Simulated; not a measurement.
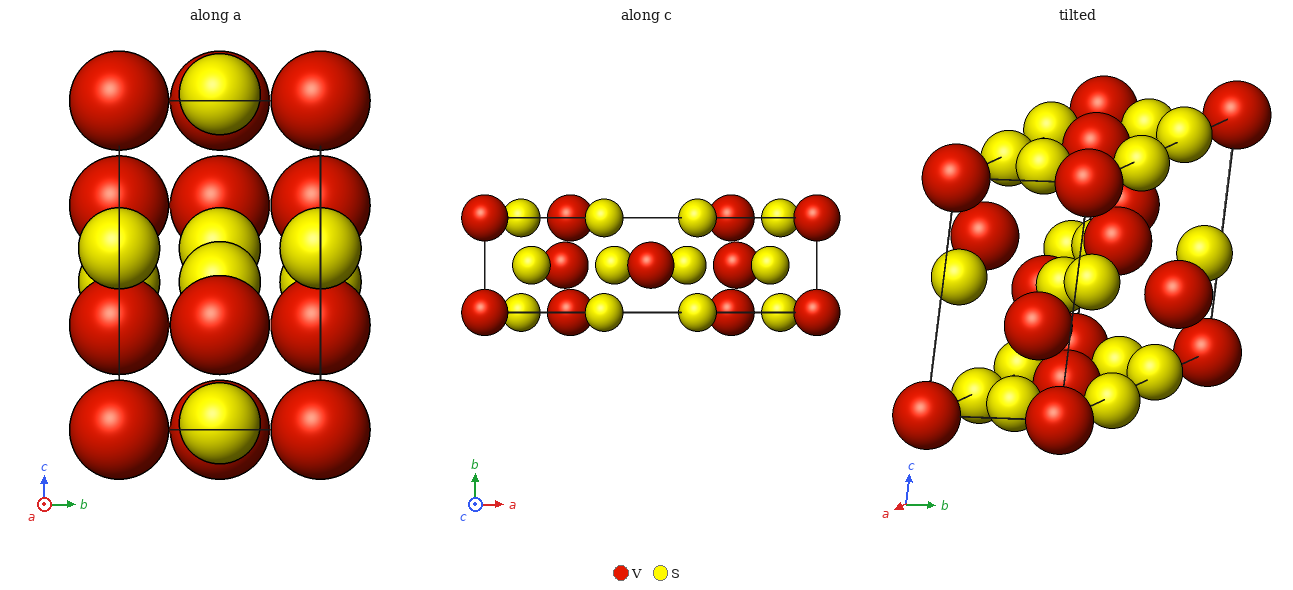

Drawn in the spheres-only manner and seen along the a axis, along the c axis and slightly off an axis. The conventional unit cell is outlined; an atom on or near a face, edge or corner is repeated at each equivalent position. Cell: a = 12.605 Å, b = 3.244 Å, c = 5.865 Å, α = 90.00°, β = 115.36°, γ = 90.00°.

Summary of the structure:

The structure is one of V3S4. It is base-centred monoclinic, space group C2/m (No. 12). Cell content 6 V, 8 S; Z = 2. V takes two kinds of site: 4i with six S and two V (about 2.3 to 2.6 Å to S, 2.8 Å to V); 2a with six S in an octahedral arrangement at about 2.4 Å. S takes two kinds of site: 4i with four V at about 2.3 to 2.4 Å; 4i with five V at about 2.4 to 2.6 Å. Not all metal-metal contacts are counted.

Origin of the cell: a structure as deposited in the Crystallography Open Database. The geometry was optimised with DFT PBE, scalar-relativistic, plane waves, PAW.

The PBE cell relaxation behind this (7 atoms in its input) took 8.1 min of wall time on 4 threads of AMD EPYC 7R43 (Zen 3), with a peak memory of 2.8 GiB. The host was shared with other jobs. The program was a development build.
